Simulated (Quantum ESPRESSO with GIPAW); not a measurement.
# Chemical-shift anisotropy of ¹³C in SrC₂

SrC₂ (space group I4/mmm, No. 139). GIPAW with PBE, as programmed for Quantum ESPRESSO, gave the shielding tensors, after the atoms had been relaxed in the given cell. The plot shows what the C site would give in a powder that doesn't spin, from the shielding tensor alone; couplings to other nuclei are left out, and 5.3 ppm of broadening is added. No reference line is used, so all values count from the isotropic shift.

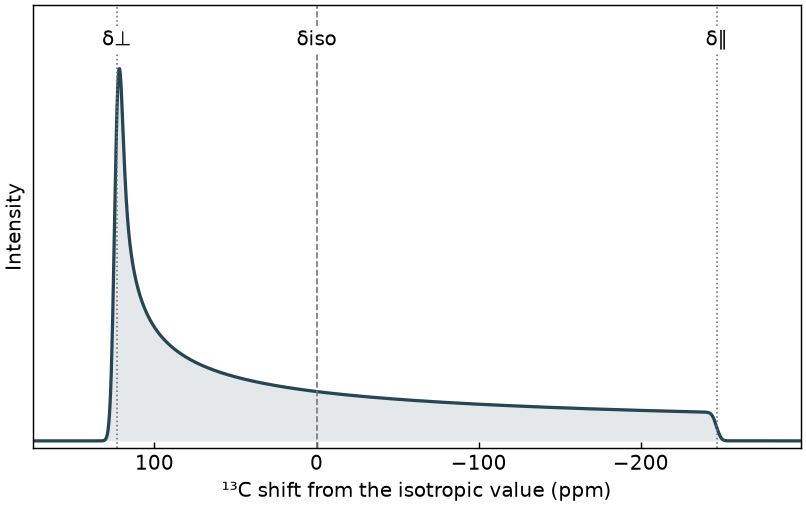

Each C atom has one C at 1.26 Å. Two of the three principal shifts coincide, so the pattern has one high edge at δ⊥ = 123.4 ppm, where the field lies across the unique axis, and runs out at δ∥ = −246.8 ppm, where it lies along it. Far more crystallites have the axis across the field than along it, which is why the edge at δ⊥ is the high one. The span is 370.2 ppm and the skew 1.00. Fast spinning at the magic angle would gather all this into one line at zero, the mean of the three. The most shielded direction (δ₃₃) points along the short bond to C.

Unless a measurement is named, the values are calculated.

Wall times in the study that this comes from, which may hold more runs than are used here (PBE, SrC2, 3 atoms, k-mesh 7×7×7, cutoff 55 Ry), all on 2 MPI ranks of Arm Neoverse N1, shared host:

| program | run | wall time |
| --- | --- | --- |
| Quantum ESPRESSO's pw.x | SCF | 58 s |
| Quantum ESPRESSO's gipaw.x | NMR shieldings | 12 min |

Each time is that of one step. Some steps read the files of earlier runs, which need not all be listed here.

[This study's Quantum ESPRESSO runs used a patched development version (8.0dev).]
